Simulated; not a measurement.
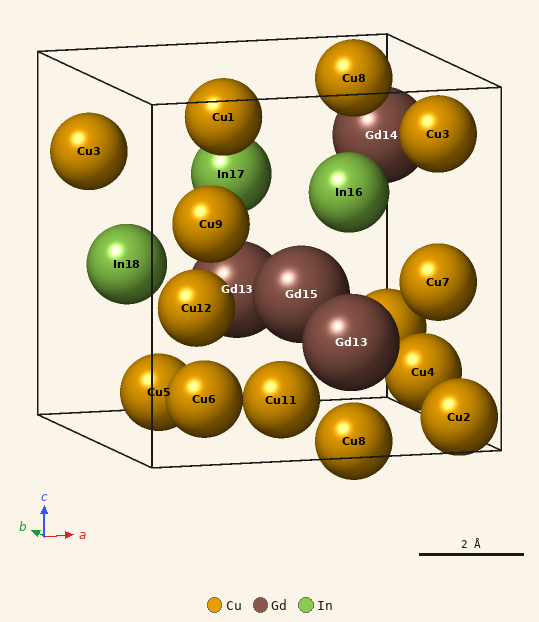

Figure 1. The input geometry (spheres-only view of the cell of the calculation, seen slightly off an axis; atoms are numbered from 1 in the order of the input). An atom can appear more than once, as a periodic image.

# Run report: GdInCu₄, molecular dynamics (part 1 of 6)

System: GdInCu₄ (disordered cell, 18 atoms in the cell).
Method: DFT PBE, scalar-relativistic, plane waves, PAW, spin-polarised.

The structure derives from a Materials Project entry. It belongs to a series of runs on one base structure; here: quench, thermostat set-point from 2040 to 300 K. Figures and captions count atoms from 1; the log counts them from 0 in places.

### Log
```
Warning: md: disabling space-group detection — thermal motion breaks the input geometry's symmetry, so no spatial operation reduces the k-mesh or symmetrises the density; time reversal is kept, so that k and −k are solved as one point where they differ and the mesh holds both, and exact exchange and, on two spinor components, a DFT+U term hold to it where the run has them: on two components no moment then forms, and a state that bears one, which a typed moment (crystal.atoms[].spin; refused beside efield: under a hybrid functional) reaches, can lie lower, under hf by electronvolts; crystal.symmetry.detect: false (a key that needs symmetry detection or time reversal refuses this as the deck is read) with time_reversal: false beside it drops time reversal too
Warning: scf.convergence.dr2_threshold = 1e-6 eV is looser than this run's default, which is 1e-7 eV or tighter. The error in the forces grows as the threshold's square root, so leave the key out unless less accurate forces are enough
Warning: output.stress: scf.convergence.dr2_threshold = 1e-6 eV is looser than the 1.8e-9 eV advised for a printed stress (1e-10 eV for each atom of the cell: 18). What an SCF threshold leaves in a stress goes as its square root, and in the free energy as the threshold itself, and one threshold admits the most on a small cell: of the crystals measured, under no hybrid functional and no lock of the moments, on runs that ended without the residual-converged pass, on stresses that held no estimate of that error, the worst erred by over 100 MPa in a component at 1e-7 eV an atom and by under 5 at 1e-10. Set scf.convergence.dr2_threshold to 1.8e-9 eV or tighter. The threshold is an SCF's pass mark: one that does not reach it within its budget of iterations ends unconverged, or closes short of it on a stop that the run arms, and scf.convergence.dr2_threshold's page says what that costs each kind of run
Gd: projections on atomic orbitals take those of the free atom [Kr 4d10] 4f7 5s2 5p6 5d1 6s2, of charge +0.00 (hamiltonian.pseudopotentials.projection_atoms); the dataset's partial waves leave at most 2.5e-4 of an orbital's norm unspanned inside its sphere
Engine: dft, aarch64-unknown-linux-gnu
Pseudopotentials: kind: paw
Pseudopotential: Cu, paw, valence charge 19, recommended cutoff 420 eV (normal), Cu.paw
Pseudopotential: Gd, paw, valence charge 18, recommended cutoff 420 eV (normal), Gd.paw
Pseudopotential: In, paw, valence charge 13, recommended cutoff 420 eV (normal), In.paw
Functional definition: PBE
  parameter kappa = 0.804
  parameter beta = 0.06672455060314922
  exchange = pbe_x(kappa = kappa, mu = beta*pi^2/3)
  correlation = pbe_c(beta = beta)
Crystal: 18 atoms, lattice volume = 354.030 Å³
Basis set: ecut = 420 eV, 6931 PW (Γ), exchange–correlation on 96×96×96 points (8 copies of the dense FFT grid, shifted against one another)
Bands: 207, of which v1, the nominal top of the filled ones, is band 161 counted from 1 (160 counted from 0)
Symmetry: 1 space group operations
k-points: 1
Non-local potential: Cu, projectors of the file, l = 0: 3, l = 1: 2, l = 2: 3, l = 3: 1
Non-local potential: Gd, projectors of the file, l = 0: 3, l = 1: 2, l = 2: 2, l = 3: 3
Non-local potential: In, projectors of the file, l = 0: 2, l = 1: 2, l = 2: 2, l = 3: 2
PAW form: soft (Blöchl's): semilocal exchange-correlation on the pseudo side does not see the compensation charge
PAW one-centre angular grid: Cu, 590 points (default); XC on 64 Gauss nodes
PAW one-centre angular grid: Gd, 590 points (default); XC on 64 Gauss nodes
PAW one-centre angular grid: In, 590 points (default); XC on 64 Gauss nodes
Initial density: superposition of atomic densities (chi_scale 0.1, normalization cell, long waves kept (reshape's long-wave potential 0.05 eV rms))
Starting moments: Σ|m| = 22.89 μB on 3 of 18 sites
Initial wavefunctions: pseudopotential atomic-orbital guess
Functional: x = pbe(κ = 0.804, μ = 0.2195149727645171), c = pbe(β = 0.06672455060314922)
SCF iter   1: F=—  HF=-124426.696770 eV  |F-HF|=—  |Δ(HF+E_count)|=         —  Δρ=5.96e-1 (↑4.21e-1 ↓5.96e-1)  dr2=4.80e3  dr2_m=8.71e1  M=5.113 μB ∫|m|=7.169 μB  β_m=0.02  ethr=3.10e-3  ⟨swp⟩=6.0  Hψ=1342  notcnv=0  defer=1
Mixer restart at iter 1: flushing history
preconditioner: auto → Kerker (q_TF=auto, 2.684 Å⁻¹)  [metal: Δε(μ)=0.020 eV  Ē_g=9.155 eV  σ=0.100 eV  W_gap=0.11  n_scr=122 (ndim 8)  ℏωp=29.2 eV  f_vac=0.041  D(μ)=43.46/eV (n_scr^D=618)]
spin=Collinear: Kerker preconditioning applied to the charge; magnetization (m = ρ↑ − ρ↓) channel mixes plain (no charge-response kernel on spin).
SCF iter   2: F=—  HF=-124352.699354 eV  |F-HF|=—  |Δ(HF+E_count)|=    7.40e1  Δρ=5.23e-1 (↑3.33e-1 ↓5.23e-1)  dr2=3.31e3  dr2_m=8.30e1  M=3.758 μB ∫|m|=5.709 μB  β_m=0.03  ethr=3.10e-3  ⟨swp⟩=3.0  Hψ=700  notcnv=0  defer=59
Mixer restart at iter 2: flushing history
SCF iter   3: F=—  HF=-124305.658871 eV  |F-HF|=—  |Δ(HF+E_count)|=    4.70e1  Δρ=2.03e-1 (↑1.90e-1 ↓2.03e-1)  dr2=6.45e2  dr2_m=2.23e1  M=16.909 μB ∫|m|=18.235 μB  β_m=0.03  ethr=3.10e-3  ⟨swp⟩=2.5  Hψ=664  notcnv=0  defer=57
Mixer restart at iter 3: flushing history
SCF iter   4: F=—  HF=-124299.417659 eV  |F-HF|=—  |Δ(HF+E_count)|=    6.24e0  Δρ=1.73e-1 (↑1.33e-1 ↓1.73e-1)  dr2=1.30e2  dr2_m=5.02e1  M=22.472 μB ∫|m|=23.947 μB  β_m=0.09  ethr=3.10e-3  ⟨swp⟩=3.0  Hψ=595  notcnv=0  defer=53
Mixer restart at iter 4: flushing history
SCF iter   5: F=—  HF=-124297.039068 eV  |F-HF|=—  |Δ(HF+E_count)|=    2.38e0  Δρ=1.58e-1 (↑1.19e-1 ↓1.58e-1)  dr2=1.07e2  dr2_m=4.27e1  M=22.463 μB ∫|m|=23.715 μB  β_m=0.14  ethr=3.10e-3  ⟨swp⟩=2.0  Hψ=455  notcnv=0  defer=57
Mixer restart at iter 5: flushing history
SCF iter   6: F=—  HF=-124293.998393 eV  |F-HF|=—  |Δ(HF+E_count)|=    3.04e0  Δρ=1.38e-1 (↑1.01e-1 ↓1.38e-1)  dr2=8.13e1  dr2_m=3.27e1  M=22.401 μB ∫|m|=23.426 μB  β_m=0.22  ethr=3.10e-3  ⟨swp⟩=2.0  Hψ=447  notcnv=0  defer=57
Mixer restart at iter 6: flushing history
SCF iter   7: F=—  HF=-124290.281681 eV  |F-HF|=—  |Δ(HF+E_count)|=    3.72e0  Δρ=1.09e-1 (↑7.74e-2 ↓1.09e-1)  dr2=5.64e1  dr2_m=2.03e1  M=22.192 μB ∫|m|=22.971 μB  β_m=0.40  ethr=3.10e-3  ⟨swp⟩=2.5  Hψ=531  notcnv=0  defer=59
Mixer restart at iter 7: flushing history
SCF iter   8: F=—  HF=-124285.978721 eV  |F-HF|=—  |Δ(HF+E_count)|=    4.30e0  Δρ=6.32e-2 (↑4.88e-2 ↓6.32e-2)  dr2=3.72e1  dr2_m=6.50e0  M=21.374 μB ∫|m|=21.980 μB  β_m=0.90  ethr=3.10e-3  ⟨swp⟩=2.5  Hψ=646  notcnv=0  defer=63
Mixer restart at iter 8: flushing history
SCF iter   9: F=—  HF=-124282.744388 eV  |F-HF|=—  |Δ(HF+E_count)|=    3.23e0  Δρ=2.79e-2 (↑1.64e-2 ↓2.79e-2)  dr2=1.74e1  dr2_m=5.84e-1  M=21.124 μB ∫|m|=21.580 μB  β_m=0.30  ethr=3.10e-3  ⟨swp⟩=3.0  Hψ=698  notcnv=0  defer=57
Mixer restart at iter 9: flushing history
spin-set hold released at iteration 9 (site moments contracting): the magnetisation degrees of freedom join the quasi-Newton model from the next iteration; the mixer history was flushed
SCF iter  10: F=—  HF=-124286.409618 eV  |F-HF|=—  |Δ(HF+E_count)|=    3.67e0  Δρ=1.21e-1 (↑1.76e-2 ↓1.21e-1)  dr2=8.66e1  dr2_m=1.08e1  M=19.198 μB ∫|m|=19.503 μB  β_m=0.28  ethr=3.10e-3  ⟨swp⟩=2.5  Hψ=657  notcnv=0  defer=58  recentre
SCF iter  11: F=—  HF=-124287.527751 eV  |F-HF|=—  |Δ(HF+E_count)|=    1.12e0  Δρ=3.51e-2 (↑1.24e-2 ↓3.51e-2)  dr2=1.07e1  dr2_m=7.59e-1  M=21.290 μB ∫|m|=21.806 μB  β_m=0.20  ethr=3.10e-3  ⟨swp⟩=3.5  Hψ=754  notcnv=0  defer=63
SCF iter  12: F=—  HF=-124290.691901 eV  |F-HF|=—  |Δ(HF+E_count)|=    3.16e0  Δρ=1.78e-1 (↑1.18e-2 ↓1.78e-1)  dr2=1.74e2  dr2_m=2.42e1  M=18.295 μB ∫|m|=18.498 μB  β_m=0.14  ethr=3.10e-3  ⟨swp⟩=2.5  Hψ=594  notcnv=0  defer=63  recentre
SCF iter  13: F=—  HF=-124290.030271 eV  |F-HF|=—  |Δ(HF+E_count)|=   6.62e-1  Δρ=3.90e-2 (↑1.02e-2 ↓3.90e-2)  dr2=7.99e0  dr2_m=9.42e-1  M=21.438 μB ∫|m|=21.963 μB  β_m=0.24  ethr=3.10e-3  ⟨swp⟩=3.5  Hψ=645  notcnv=0  defer=59
SCF iter  14: F=—  HF=-124290.792495 eV  |F-HF|=—  |Δ(HF+E_count)|=   7.62e-1  Δρ=3.82e-2 (↑7.78e-3 ↓3.82e-2)  dr2=7.11e0  dr2_m=1.09e0  M=21.228 μB ∫|m|=21.764 μB  β_m=0.26  ethr=2.49e-3  ⟨swp⟩=2.5  Hψ=709  notcnv=0  defer=59
SCF iter  15: F=—  HF=-124290.412963 eV  |F-HF|=—  |Δ(HF+E_count)|=   3.80e-1  Δρ=3.49e-2 (↑7.98e-3 ↓3.49e-2)  dr2=5.49e0  dr2_m=1.01e0  M=21.375 μB ∫|m|=21.928 μB  β_m=0.63  ethr=2.21e-3  ⟨swp⟩=2.5  Hψ=704  notcnv=0  defer=60
SCF iter  16: F=—  HF=-124290.497698 eV  |F-HF|=—  |Δ(HF+E_count)|=   8.47e-2  Δρ=2.70e-2 (↑6.50e-3 ↓2.70e-2)  dr2=4.04e0  dr2_m=4.22e-1  M=21.362 μB ∫|m|=21.931 μB  β_m=0.49  ethr=1.71e-3  ⟨swp⟩=2.5  Hψ=389  notcnv=0  defer=60
SCF iter  17: F=—  HF=-124290.107251 eV  |F-HF|=—  |Δ(HF+E_count)|=   3.90e-1  Δρ=2.43e-2 (↑4.40e-3 ↓2.43e-2)  dr2=3.24e0  dr2_m=4.00e-1  M=21.338 μB ∫|m|=21.924 μB  β_m=0.28  ethr=1.26e-3  ⟨swp⟩=2.0  Hψ=544  notcnv=0  defer=60
SCF iter  18: F=—  HF=-124289.502295 eV  |F-HF|=—  |Δ(HF+E_count)|=   6.05e-1  Δρ=2.19e-2 (↑3.22e-3 ↓2.19e-2)  dr2=2.47e0  dr2_m=3.70e-1  M=21.103 μB ∫|m|=21.648 μB  β_m=0.68  ethr=1.01e-3  ⟨swp⟩=4.5  Hψ=910  notcnv=0  defer=56
SCF iter  19: F=—  HF=-124290.073959 eV  |F-HF|=—  |Δ(HF+E_count)|=   5.72e-1  Δρ=1.43e-1 (↑1.14e-2 ↓1.43e-1)  dr2=1.01e2  dr2_m=1.59e1  M=18.999 μB ∫|m|=19.194 μB  β_m=0.44  ethr=7.70e-4  ⟨swp⟩=3.5  Hψ=707  notcnv=0  defer=61  recentre
SCF iter  20: F=—  HF=-124289.607637 eV  |F-HF|=—  |Δ(HF+E_count)|=   4.66e-1  Δρ=1.66e-2 (↑2.76e-3 ↓1.66e-2)  dr2=1.34e0  dr2_m=2.32e-1  M=21.379 μB ∫|m|=21.936 μB  β_m=0.43  ethr=7.70e-4  ⟨swp⟩=3.5  Hψ=695  notcnv=0  defer=62
SCF iter  21: F=—  HF=-124289.507505 eV  |F-HF|=—  |Δ(HF+E_count)|=   1.00e-1  Δρ=1.46e-2 (↑1.65e-3 ↓1.46e-2)  dr2=1.07e0  dr2_m=1.75e-1  M=21.390 μB ∫|m|=21.949 μB  β_m=0.42  ethr=4.18e-4  ⟨swp⟩=2.5  Hψ=513  notcnv=0  defer=57
SCF iter  22: F=—  HF=-124289.389625 eV  |F-HF|=—  |Δ(HF+E_count)|=   1.18e-1  Δρ=1.16e-2 (↑1.01e-3 ↓1.16e-2)  dr2=6.20e-1  dr2_m=1.16e-1  M=21.406 μB ∫|m|=21.950 μB  β_m=0.40  ethr=3.35e-4  ⟨swp⟩=3.5  Hψ=393  notcnv=0  defer=57
SCF iter  23: F=—  HF=-124289.342773 eV  |F-HF|=—  |Δ(HF+E_count)|=   4.69e-2  Δρ=9.56e-3 (↑1.11e-3 ↓9.56e-3)  dr2=4.20e-1  dr2_m=7.91e-2  M=21.425 μB ∫|m|=21.956 μB  β_m=0.47  ethr=1.93e-4  ⟨swp⟩=1.5  Hψ=432  notcnv=0  defer=57
SCF iter  24: F=—  HF=-124289.277484 eV  |F-HF|=—  |Δ(HF+E_count)|=   6.53e-2  Δρ=4.72e-3 (↑6.14e-4 ↓4.72e-3)  dr2=9.63e-2  dr2_m=1.90e-2  M=21.443 μB ∫|m|=21.941 μB  β_m=0.42  ethr=1.31e-4  ⟨swp⟩=2.0  Hψ=608  notcnv=0  defer=57
SCF iter  25: F=—  HF=-124289.267231 eV  |F-HF|=—  |Δ(HF+E_count)|=   1.03e-2  Δρ=2.40e-3 (↑8.28e-4 ↓2.40e-3)  dr2=3.98e-2  dr2_m=3.85e-3  M=21.412 μB ∫|m|=21.869 μB  β_m=0.49  ethr=3.00e-5  ⟨swp⟩=2.0  Hψ=563  notcnv=0  defer=59
SCF iter  26: F=—  HF=-124289.494770 eV  |F-HF|=—  |Δ(HF+E_count)|=   2.28e-1  Δρ=7.19e-2 (↑3.82e-3 ↓7.19e-2)  dr2=2.38e1  dr2_m=4.19e0  M=20.351 μB ∫|m|=20.641 μB  β_m=0.30  ethr=1.24e-5  ⟨swp⟩=2.0  Hψ=591  notcnv=0  defer=59  recentre
SCF iter  27: F=—  HF=-124289.265458 eV  |F-HF|=—  |Δ(HF+E_count)|=   2.29e-1  Δρ=1.57e-3 (↑3.15e-4 ↓1.57e-3)  dr2=1.61e-2  dr2_m=1.96e-3  M=21.421 μB ∫|m|=21.878 μB  β_m=0.38  ethr=1.24e-5  ⟨swp⟩=2.0  Hψ=714  notcnv=0  defer=59
SCF iter  28: F=—  HF=-124289.301646 eV  |F-HF|=—  |Δ(HF+E_count)|=   3.62e-2  Δρ=2.31e-2 (↑1.06e-3 ↓2.31e-2)  dr2=2.43e0  dr2_m=4.34e-1  M=21.124 μB ∫|m|=21.529 μB  β_m=0.27  ethr=5.00e-6  ⟨swp⟩=2.0  Hψ=584  notcnv=0  defer=59  recentre
SCF iter  29: F=—  HF=-124289.274754 eV  |F-HF|=—  |Δ(HF+E_count)|=   2.69e-2  Δρ=9.06e-3 (↑4.70e-4 ↓9.06e-3)  dr2=3.84e-1  dr2_m=6.65e-2  M=21.318 μB ∫|m|=21.751 μB  β_m=0.63  ethr=5.00e-6  ⟨swp⟩=2.0  Hψ=557  notcnv=0  defer=60
SCF iter  30: F=—  HF=-124289.266159 eV  |F-HF|=—  |Δ(HF+E_count)|=   8.59e-3  Δρ=2.90e-3 (↑3.78e-4 ↓2.90e-3)  dr2=4.15e-2  dr2_m=6.47e-3  M=21.408 μB ∫|m|=21.854 μB  β_m=0.52  ethr=5.00e-6  ⟨swp⟩=2.0  Hψ=584  notcnv=0  defer=60
SCF iter  31: F=—  HF=-124289.267497 eV  |F-HF|=—  |Δ(HF+E_count)|=   1.34e-3  Δρ=4.18e-3 (↑2.92e-4 ↓4.18e-3)  dr2=8.12e-2  dr2_m=1.40e-2  M=21.392 μB ∫|m|=21.832 μB  β_m=0.38  ethr=5.00e-6  ⟨swp⟩=1.0  Hψ=350  notcnv=0  defer=60
SCF iter  32: F=—  HF=-124289.265636 eV  |F-HF|=—  |Δ(HF+E_count)|=   1.86e-3  Δρ=2.32e-3 (↑1.32e-4 ↓2.32e-3)  dr2=2.53e-2  dr2_m=4.34e-3  M=21.416 μB ∫|m|=21.862 μB  β_m=0.33  ethr=5.00e-6  ⟨swp⟩=1.0  Hψ=350  notcnv=0  defer=60
SCF iter  33: F=—  HF=-124289.265360 eV  |F-HF|=—  |Δ(HF+E_count)|=   2.76e-4  Δρ=1.89e-3 (↑1.19e-4 ↓1.89e-3)  dr2=1.69e-2  dr2_m=2.88e-3  M=21.424 μB ∫|m|=21.871 μB  β_m=0.18  ethr=5.00e-6  ⟨swp⟩=1.0  Hψ=413  notcnv=0  defer=59
SCF iter  34: F=—  HF=-124289.264844 eV  |F-HF|=—  |Δ(HF+E_count)|=   5.16e-4  Δρ=7.60e-4 (↑5.06e-5 ↓7.60e-4)  dr2=2.62e-3  dr2_m=4.80e-4  M=21.441 μB ∫|m|=21.890 μB  β_m=0.28  ethr=5.00e-6  ⟨swp⟩=1.0  Hψ=350  notcnv=0  defer=59
SCF iter  35: F=—  HF=-124289.264721 eV  |F-HF|=—  |Δ(HF+E_count)|=   1.23e-4  Δρ=3.88e-4 (↑3.20e-5 ↓3.88e-4)  dr2=6.78e-4  dr2_m=1.24e-4  M=21.445 μB ∫|m|=21.896 μB  β_m=0.41  ethr=8.15e-7  ⟨swp⟩=1.0  Hψ=350  notcnv=0  defer=59
SCF iter  36: F=—  HF=-124289.264616 eV  |F-HF|=—  |Δ(HF+E_count)|=   1.05e-4  Δρ=4.31e-5 (↑2.46e-5 ↓4.31e-5)  dr2=1.47e-5  dr2_m=1.23e-6  M=21.448 μB ∫|m|=21.901 μB  β_m=0.41  ethr=2.11e-7  ⟨swp⟩=2.0  Hψ=422  notcnv=0  defer=60
SCF iter  37: F=—  HF=-124289.264624 eV  |F-HF|=—  |Δ(HF+E_count)|=   7.40e-6  Δρ=1.42e-4 (↑2.05e-5 ↓1.42e-4)  dr2=9.79e-5  dr2_m=1.66e-5  M=21.449 μB ∫|m|=21.903 μB  β_m=0.41  ethr=4.57e-9  ⟨swp⟩=2.0  Hψ=607  notcnv=0  defer=60
SCF iter  38: F=—  HF=-124289.264618 eV  |F-HF|=—  |Δ(HF+E_count)|=   6.20e-6  Δρ=6.46e-5 (↑1.24e-5 ↓6.46e-5)  dr2=2.09e-5  dr2_m=3.47e-6  M=21.448 μB ∫|m|=21.901 μB  β_m=0.46  ethr=4.57e-9  ⟨swp⟩=2.0  Hψ=578  notcnv=0  defer=60
SCF iter  39: F=—  HF=-124289.264617 eV  |F-HF|=—  |Δ(HF+E_count)|=   8.70e-7  Δρ=3.69e-5 (↑9.10e-6 ↓3.69e-5)  dr2=7.37e-6  dr2_m=1.05e-6  M=21.447 μB ∫|m|=21.901 μB  β_m=0.44  ethr=4.57e-9  ⟨swp⟩=1.5  Hψ=441  notcnv=0  defer=60
SCF iter  40: F=—  HF=-124289.264616 eV  |F-HF|=—  |Δ(HF+E_count)|=   5.53e-7  Δρ=8.96e-6 (↑5.89e-6 ↓8.96e-6)  dr2=1.00e-6  dr2_m=4.57e-8  M=21.447 μB ∫|m|=21.900 μB  β_m=0.46  ethr=2.30e-9  ⟨swp⟩=2.0  Hψ=575  notcnv=0  defer=60
SCF iter  41: F=-124289.264616 eV  HF=-124289.264616 eV  |F-HF|=4.57e-7  |Δ(HF+E_count)|=   1.70e-8  Δρ=6.92e-6 (↑5.75e-6 ↓6.92e-6)  dr2=5.54e-7  dr2_m=7.20e-9  M=21.447 μB ∫|m|=21.900 μB  ethr=3.12e-10  ⟨swp⟩=11.0  Hψ=2007  notcnv=0
SCF 1 converged in 41 iterations: F = -124289.264616 eV  dr2 = 5.54e-7
  greatest PAW one-centre occupation: 1.000 electrons in one spin orbital (limit 2), on the Cu atom at site 5 (counted from 0), in its partial waves of l = 0
md step     0: t =     0.00 fs  T =  1926.7 K (target 2040.0 K)  F+E_penalty+E_count = -124289.26461580 eV  E_kin = 4.482737 eV  P_inst = 2.7247 GPa  (41 SCF iters)
Initial density: handed on by an earlier stage of this run
Starting moments: Σ|m| = 22.89 μB on 3 of 18 sites; this step starts from the density that it was given
Initial wavefunctions: those handed on with the density
iter 1 solved again at ethr=1.21e-5 eV; its pass at ethr=3.10e-3 eV (dr2=3.88e-2 eV) is discarded
```

Timing: the PBE dynamics run behind this (18 atoms in its input) took 12 min (wall time) on 8 threads of Arm Neoverse V1, with a peak memory of 0.85 GiB. Launch command: `dft run input.yaml --threads 8 --pin off --max-ram 14336MiB --backend cpu --events-out ev --progress --plain --runs-dir out`. The host was shared with other jobs. The program was a development build.
